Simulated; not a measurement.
# The crystal structure of K₂V₃O₈

K₂V₃O₈, tetragonal, space group P4bm (No. 100), a = 8.827 Å and c = 5.309 Å. Cell and atoms were relaxed with PBEsol.

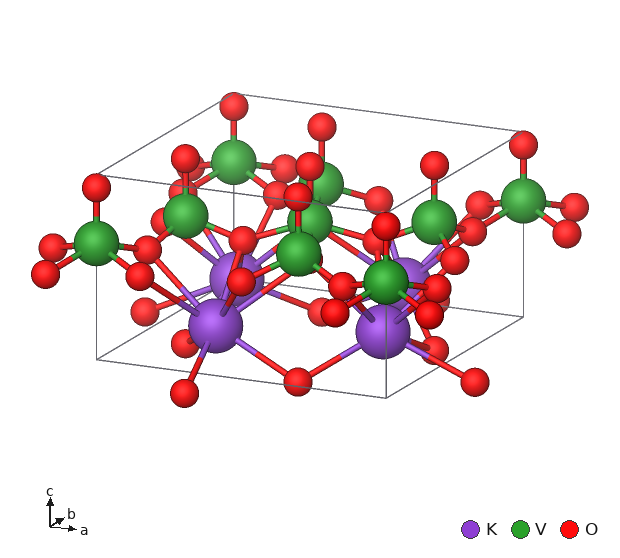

The frame is the conventional cell. Atoms beyond the cell are drawn where they complete the neighbours of those inside.

Around each K lie eight O, six at 2.76–2.93 Å and two at 3.16 Å. Of the 6 V atoms in the cell, 4 have four O neighbours, one at 1.64 Å and three at 1.72–1.80 Å, at the corners of a distorted tetrahedron. The other 2 have five O neighbours, one at 1.60 Å and four at 1.92 Å, at the corners of a distorted square pyramid. The bonds link all atoms into one three-dimensional net.

With 2 formula units in a cell of 413.7 Å³ the density is 2.88 g/cm³.

The run (cell relaxation, PBEsol, spin-polarised, K2V3O8, 26 atoms, k-mesh 3×3×5, cutoff 420 eV) took 3.6 min on 4 threads of Arm Neoverse V2, shared host.
